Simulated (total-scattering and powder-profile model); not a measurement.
# How small crystallites broaden the lines of Zn₂SeS

Zn₂SeS in the tetragonal space group P4̄m2, with a = 3.909 Å and c = 5.522 Å (computed by DFT). The lines were simulated for Cu Kα₁ and Kα₂ radiation with everything equal but the crystallites: large ones, ones of 100 nm and 5 nm, and ones with a microstrain of 0.4 %. The left panel shows the shape that the simulation gives one line, without its neighbours; the right one shows the widths of all lines. All widths are those of the Kα₁ line alone; the Kα₂ line beside it widens the peak that is measured.

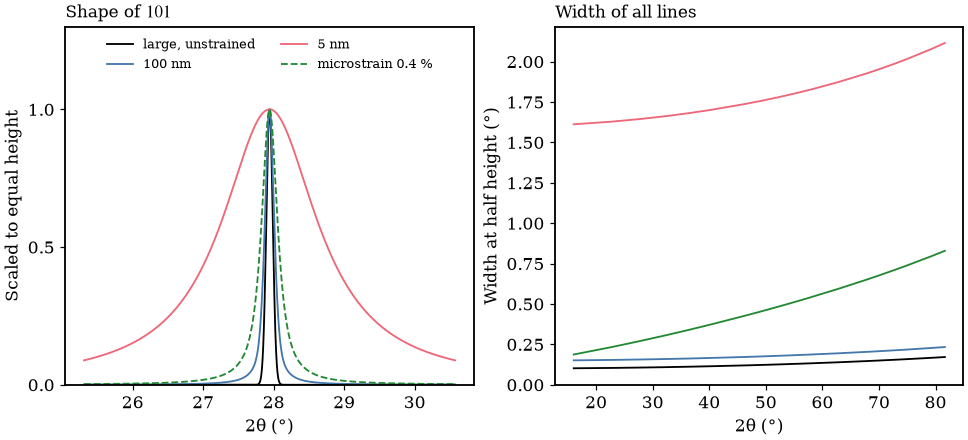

(101) at 27.9° is 0.107° wide for large, unstrained crystallites, which is the instrument's share, and 1.645° for crystallites of 5 nm. Scherrer's formula D = 0.9λ/(β cos θ), with the difference of 1.539° as β, gives 5.3 nm, close to the 5 nm put in. Microstrain, a spread of the lattice constants, broadens lines by 4ε tan θ and so acts most at high angles (0.187° to 0.829° wide over this range at 0.4 %), while the size broadens them by 1/cos θ, nearly evenly at low angles. That difference tells the two apart. The run says nothing on whether this crystal structure is the stable one.
